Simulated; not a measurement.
# How the magnetic order of Fe₃Ge melts

Fe₃Ge, cubic, space group Pm3̄m (No. 221); a = 3.661 Å. Classical Heisenberg spins (648 of them), simulated by Monte Carlo with exchange couplings computed with PBEsol.

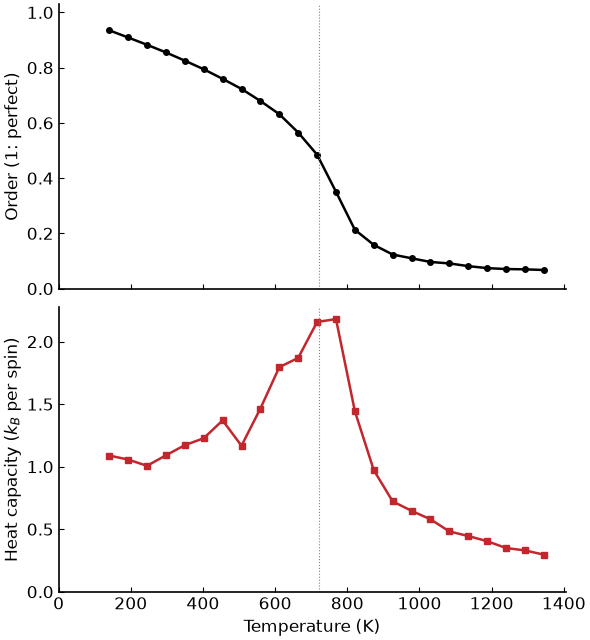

The heat capacity peaks near 723 K, where the ferromagnetic order breaks down; the grid of temperatures makes this uncertain by some 52 K. Mean-field theory with the same couplings puts the transition at 1163 K, about 60 % higher, because it leaves out the fluctuations of neighbouring spins. Couplings and temperature belong to the order that was computed; the real material may order differently. Above the peak a little order remains because the simulated piece of crystal is finite, and the scatter of the points is statistical. Towards low temperature the heat capacity tends to one k_B per spin, not to zero: the spins are classical vectors.

The structure is taken as given: this run doesn't tell whether it is the form that the compound takes at room conditions.

Measured cost: 13 min on 2 threads of Arm Neoverse V1, shared host (SCF, exchange couplings and bands, from a saved state, PBEsol, spin-polarised, Fe3Ge, 4 atoms, k-mesh 10×10×10, cutoff 420 eV). The earlier runs whose files it reads are not counted.
